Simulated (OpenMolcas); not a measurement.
# Nd²⁺ among point charges: CASSCF levels and susceptibility, part 2 of 2

How does a field of 3 point charges split the states of Nd²⁺, and what χT follows?

OpenMolcas 26.06; ANO-RCC-VTZP, DKH2, active space 4 electrons in 7 orbitals (4f), orbitals: highest spin of each parity. Surroundings: 3 point charges of -2 e arranged as a planar triangle (D3h), 2.92 Å from the ion.

### 6 State interaction with spin-orbit coupling

a.inp

```
&RASSI
NrOfJobIphs=3 32 106 31
1 2 3 4 5 6 7 8 9 10 11 12 13 14 15 16 17 18 19 20 21 22 23 24 25 26 27
28 29 30 31 32
1 2 3 4 5 6 7 8 9 10 11 12 13 14 15 16 17 18 19 20 21 22 23 24 25 26 27
28 29 30 31 32 33 34 35 36 37 38 39 40 41 42 43 44 45 46 47 48 49 50 51
52 53 54 55 56 57 58 59 60 61 62 63 64 65 66 67 68 69 70 71 72 73 74 75
76 77 78 79 80 81 82 83 84 85 86 87 88 89 90 91 92 93 94 95 96 97 98 99
100 101 102 103 104 105 106
1 2 3 4 5 6 7 8 9 10 11 12 13 14 15 16 17 18 19 20 21 22 23 24 25 26 27
28 29 30 31
IphNames
JOB001
JOB002
JOB003
EJob
SpinOrbit
DIPRint=1.0
SOCoupling=1000.0
Subsets=2
Property=9
'ANGMOM' 1 'ANGMOM' 2 'ANGMOM' 3 'MLTPL  1' 1 'MLTPL  1' 2 'MLTPL  1' 3
'AMFI' 1 'AMFI' 2 'AMFI' 3
SOProperty=3
'ANGMOM' 1 'ANGMOM' 2 'ANGMOM' 3
```

Log:

```text
SPIN-FREE ENERGIES:
  (Shifted by EMIN (a.u.) =      -9617.6533850408)

 SF State       Relative EMIN(au)   Rel lowest level(eV)    D:o, cm**(-1)      L_eff

     1             0.0000000000        0.0000000000              0.0000         6.0
     2             0.0000000218        0.0000005928              0.0048         6.0
     3             0.0009117715        0.0248105667            200.1107         6.0
     4             0.0009117715        0.0248105667            200.1107         6.0
     5             0.0016709208        0.0454680714            366.7247         6.0
     6             0.0016709208        0.0454680714            366.7247         6.0
     7             0.0023065462        0.0627643206            506.2284         6.0
     8             0.0023848370        0.0648947207            523.4112         6.0
     9             0.0028985633        0.0788739247            636.1611         6.0
    10             0.0028985633        0.0788739247            636.1611         6.0
    11             0.0032632849        0.0887985051            716.2082         6.0
    12             0.0032632849        0.0887985051            716.2082         6.0
    13             0.0033912230        0.0922798786            744.2874         6.0
    14             0.0605814709        1.6485058033          13296.0960         3.0
    15             0.0605814709        1.6485058033          13296.0960         3.0
    16             0.0606351928        1.6499676525          13307.8866         3.0
    17             0.0610130651        1.6602500805          13390.8200         3.0
    18             0.0610130651        1.6602500805          13390.8200         3.0
    19             0.0620938553        1.6896598792          13628.0260         0.0
    20             0.0636291227        1.7314366333          13964.9782         3.0
    21             0.0636323543        1.7315245718          13965.6875         3.0
    33             0.0725259955        1.9735328776          15917.6161         7.0
    34             0.0725649617        1.9745931994          15926.1682         7.0
    35             0.0725649617        1.9745931994          15926.1682         7.0
    36             0.0726710969        1.9774812873          15949.4622         7.0
    37             0.0726710969        1.9774812873          15949.4622         7.0
    38             0.0727687629        1.9801389136          15970.8974         7.0
    39             0.0729911197        1.9861895499          16019.6991         7.0
    40             0.0731359396        1.9901303015          16051.4834         7.0
    41             0.0731359396        1.9901303015          16051.4834         7.0
    42             0.0733984976        1.9972748686          16109.1082         7.0
    43             0.0733984976        1.9972748686          16109.1082         7.0
    44             0.0737438368        2.0066720254          16184.9014         7.0
    45             0.0737496812        2.0068310615          16186.1841         7.0
    46             0.0742162984        2.0195283608          16288.5947         7.0
    47             0.0742162984        2.0195283608          16288.5947         7.0
    48             0.0898643829        2.4453344319          19722.9523         5.0
    49             0.0898643829        2.4453344319          19722.9523         5.0
    50             0.0913339335        2.4853229426          20045.4814         5.0
    51             0.0913339335        2.4853229426          20045.4814         5.0
Eigenvalues of complex Hamiltonian:
   -----------------------------------
  (Shifted by EMIN (a.u.) =      -9617.6533850408)

 SO State       Relative EMIN(au)   Rel lowest level(eV)    D:o, cm**(-1)     J-value

     1            -0.0148135618        0.0000000000              0.0000         1.6
     2            -0.0148135618        0.0000000000              0.0000         1.6
     3            -0.0136572664        0.0314644001            253.7775         2.9
     4            -0.0136318881        0.0321549802            259.3474         2.9
     5            -0.0127111355        0.0572099350            461.4292         3.5
     6            -0.0127111355        0.0572099358            461.4293         3.5
     7            -0.0120492649        0.0752203507            606.6930         3.9
     8            -0.0120492649        0.0752203507            606.6930         3.9
     9            -0.0118035021        0.0819078977            660.6317         4.0
    10            -0.0092464440        0.1514889922           1221.8411         1.8
    11            -0.0092464440        0.1514889922           1221.8411         1.8
    12            -0.0083316083        0.1763829416           1422.6244         3.3
    13            -0.0083316083        0.1763829415           1422.6244         3.3
    14            -0.0075872249        0.1966386448           1585.9976         4.1
    15            -0.0075587814        0.1974126316           1592.2403         4.1
    16            -0.0070175943        0.2121390845           1711.0171         4.6
    17            -0.0070175943        0.2121390838           1711.0171         4.6
    18            -0.0066948303        0.2209219385           1781.8556         4.9
    19            -0.0066948303        0.2209219385           1781.8556         4.9
    20            -0.0065926294        0.2237029686           1804.2861         5.0
    21            -0.0031540092        0.3172725893           2558.9760         2.0
    22            -0.0031539202        0.3172750124           2558.9956         2.0
    23            -0.0023785055        0.3383751217           2729.1794         3.7
    24            -0.0023785055        0.3383751216           2729.1794         3.7
    25            -0.0017118850        0.3565147880           2875.4857         4.6
    26            -0.0017118850        0.3565147880           2875.4857         4.6
    27            -0.0011958208        0.3705576112           2988.7487         5.3
    28            -0.0011714210        0.3712215628           2994.1038         5.3
    29            -0.0008109033        0.3810317502           3073.2283         5.7
    30            -0.0008109033        0.3810317500           3073.2283         5.7
    31            -0.0005933820        0.3869508061           3120.9687         5.9
    32            -0.0005933820        0.3869508061           3120.9687         5.9
    33            -0.0005222411        0.3888866469           3136.5823         6.0
    34             0.0033404472        0.4939957517           3984.3444         2.2
    35             0.0033404472        0.4939957517           3984.3444         2.2
    36             0.0040412898        0.5130666496           4138.1616         4.0
    37             0.0040413376        0.5130679506           4138.1721         4.0
    38             0.0046556213        0.5297834603           4272.9918         5.1
    39             0.0046556213        0.5297834603           4272.9918         5.1
    40             0.0051780030        0.5439981913           4387.6413         5.8
    41             0.0051780030        0.5439981913           4387.6413         5.8
Weights of the five most important spin-orbit-free states for each spin-orbit state.

 SO State  Total energy (au)           Spin-free states, spin, and weights
 -------------------------------------------------------------------------------------------------------
    1        -0.014814       1 2.0  0.3779    2 2.0  0.3779    4 2.0  0.0920    3 2.0  0.0920    6 2.0  0.0368
    2        -0.014814       1 2.0  0.3779    2 2.0  0.3779    3 2.0  0.0920    4 2.0  0.0920    5 2.0  0.0368
    3        -0.013657       4 2.0  0.2722    3 2.0  0.2722    5 2.0  0.1543    6 2.0  0.1543    7 2.0  0.1075
    4        -0.013632       3 2.0  0.2737    4 2.0  0.2737    6 2.0  0.1489    5 2.0  0.1489    8 2.0  0.1051
    5        -0.012711       9 2.0  0.1895    6 2.0  0.1834    5 2.0  0.1831    7 2.0  0.1762    8 2.0  0.1726
    6        -0.012711      10 2.0  0.1895    5 2.0  0.1834    6 2.0  0.1831    7 2.0  0.1762    8 2.0  0.1726
    7        -0.012049      11 2.0  0.2784   10 2.0  0.1612    9 2.0  0.1612   13 2.0  0.1404    7 2.0  0.1085
    8        -0.012049      12 2.0  0.2784    9 2.0  0.1612   10 2.0  0.1612   13 2.0  0.1404    7 2.0  0.1085
    9        -0.011804      13 2.0  0.2994   11 2.0  0.2391   12 2.0  0.2391    9 2.0  0.1033   10 2.0  0.1033
   10        -0.009246       1 2.0  0.3388    2 2.0  0.3388    4 2.0  0.2434    5 2.0  0.0266    6 2.0  0.0266
   11        -0.009246       1 2.0  0.3388    2 2.0  0.3388    3 2.0  0.2434    6 2.0  0.0266    5 2.0  0.0266
   12        -0.008332       6 2.0  0.2130    4 2.0  0.1427    3 2.0  0.1427    5 2.0  0.1395    1 2.0  0.0939
```

These steps: 95 s of run time, 1 thread, shared host.

Spin-free states:

```
  state  degeneracy  E (cm-1)  free-ion L (%)
quintet           2         0         I (100)
     5E           2       200         I (100)
     5E           2       367         I (100)
    5A1           1       506         I (100)
    5A2           1       523         I (100)
     5E           2       636         I (100)
     5E           2       716         I (100)
    5A1           1       744         I (100)
     5E           2     13296          F (99)
    5A2           1     13308         F (100)
     5E           2     13391          F (98)
    5A1           1     13628         S (100)
    5A1           1     13965          F (97)
    5A2           1     13966          F (97)
    3A2           1     15918         K (100)
     3E           2     15926         K (100)
     3E           2     15949         K (100)
    3A1           1     15971         K (100)
    3A2           1     16020          K (99)
     3E           2     16051          K (99)
     3E           2     16109          K (99)
    3A1           1     16185          K (99)
    3A2           1     16186          K (99)
     3E           2     16289         K (100)
```

With spin-orbit coupling:

| E (cm-1) | Degeneracy | Label | 2S+1 | J | abs mJ (%) | g |
| --- | --- | --- | --- | --- | --- | --- |
| 0.0 | 2 | E | 5 | 4.00 | 4 (100) | 0.00 0.00 4.56 |
| 253.8 | 1 | A1 | 5 | 4.00 | 3 (100) |  |
| 259.3 | 1 | A2 | 5 | 4.00 | 3 (100) |  |
| 461.4 | 2 | E | 5 | 4.00 | 2 (100) | 0.00 0.00 1.98 |
| 606.7 | 2 | E | 5 | 4.00 | 1 (100) | 0.00 0.00 0.91 |
| 660.6 | 1 | A1 | 5 | 3.99 | 0 (100) |  |
| 1222 | 2 | E | 5 | 5.00 | 5 (100) | 0.00 0.00 8.74 |
| 1423 | 2 | E | 5 | 4.99 | 4 (100) | 0.00 0.00 7.03 |
| 1586 | 1 | A1 | 5 | 4.99 | 3 (100) |  |
| 1592 | 1 | A2 | 5 | 4.99 | 3 (100) |  |
| 1711 | 2 | E | 5 | 4.99 | 2 (100) | 0.00 0.00 3.60 |
| 1782 | 2 | E | 5 | 4.99 | 1 (100) | 0.00 0.00 1.84 |
| 1804 | 1 | A2 | 5 | 4.99 | 0 (100) |  |
| 2559 | 2 |  | 5 | 5.99 | 6 (100) | 0.00 0.00 12.65 |
| 2729 | 2 | E | 5 | 5.99 | 5 (100) | 0.00 0.00 10.63 |
| 2875 | 2 | E | 5 | 5.99 | 4 (100) | 0.00 0.00 8.58 |
| 2989 | 1 | A2 | 5 | 5.99 | 3 (100) |  |
| 2994 | 1 | A1 | 5 | 5.99 | 3 (100) |  |
| 3073 | 2 | E | 5 | 5.99 | 2 (100) | 0.00 0.00 4.38 |
| 3121 | 2 | E | 5 | 5.99 | 1 (100) | 0.00 0.00 2.21 |
| 3137 | 1 | A1 | 5 | 5.99 | 0 (100) |  |
| 3984 | 2 | E | 5 | 6.99 | 7 (100) | 0.00 0.00 16.36 |
| 4138 | 2 |  | 5 | 6.99 | 6 (100) | 0.00 0.00 14.12 |
| 4273 | 2 | E | 5 | 6.99 | 5 (100) | 0.00 0.00 11.85 |

The table of states holds 24 of 110 computed; the rest, higher up, is left out. Labels of spin-orbit levels are those of the rotation subgroup (D3 for D3h). Principal g values are given for doublets only; a zero marks a field direction without first-order Zeeman splitting.

Powder χT (cm³ K/mol): 0.65 at 2 K, 0.66 at 5 K, 0.67 at 10 K, 0.68 at 20 K, 0.73 at 50 K, 0.80 at 100 K, 0.86 at 150 K, 0.91 at 200 K, 0.95 at 250 K, 0.99 at 300 K.

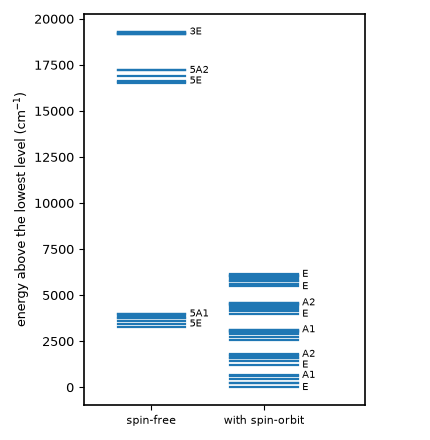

The states in the field without (left) and with (right) spin-orbit coupling.

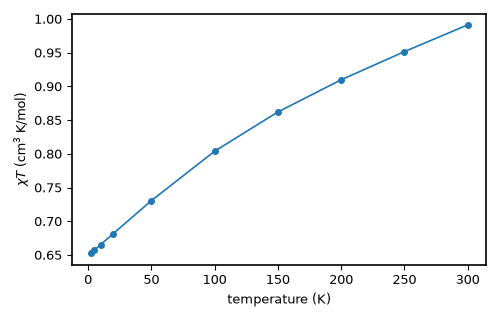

χT against temperature.

Stevens parameters of the J = 4 multiplet, 661 cm⁻¹ wide (cm⁻¹): B20 = -1.358e+01, B40 = 1.569e-02, B60 = -1.683e-04, B66 = -1.093e-03.

Orbitals of the lowest block (energies include the constant potential of the surroundings):

```
shell     space  energy (hartree)  mean occupation  ⟨r²⟩ (bohr²)
   1s  inactive        -1606.6497            2.000      0.000726
   2s  inactive         -263.5868            2.000        0.0119
   2p  inactive         -235.7542            6.000       0.00957
   3s  inactive          -58.4440            2.000        0.0804
   3p  inactive          -49.4210            6.000        0.0804
   3d  inactive          -36.7090           10.000        0.0684
   4s  inactive          -11.8817            2.000         0.417
   4p  inactive           -8.8176            6.000         0.469
   4d  inactive           -4.3031           10.000         0.584
   4f      RAS2                              4.000          1.38
   5s  inactive           -1.2279            2.000          2.53
   5p  inactive           -0.3972            6.000          3.41
```

### 7 What came out

The summary covers parts 1 to 2.

```
                                            quantity                                value
                                              method                               CASSCF
                              spin-free ground state  quintet, 2-fold in its orbital part
first state of the same spin within the active space                       5E at 200 cm⁻¹
                                        lowest level       2-fold E, g = 0.00, 0.00, 4.56
                                          next level                           253.8 cm⁻¹
                                         χT at 300 K                       0.99 cm³ K/mol
                           effective moment at 300 K                              2.82 μB
```

In words: The spin-free ground state (quintet) comes to 100 % from free-ion I terms and keeps the highest spin of the shell. The triplets, singlets rest on orbitals optimised for another spin in at least one step, which raises them against the optimised states. Not all states of the active space went into the spin-orbit step. High states of lower spin are left out of the spin-orbit mixing, and CASSCF puts spin-flip levels too high. Point charges carry no covalency, so the field is a model and not that of real ligands.

Timing: the OpenMolcas run behind this needed 95 s (wall time) on one thread (processor not recorded).
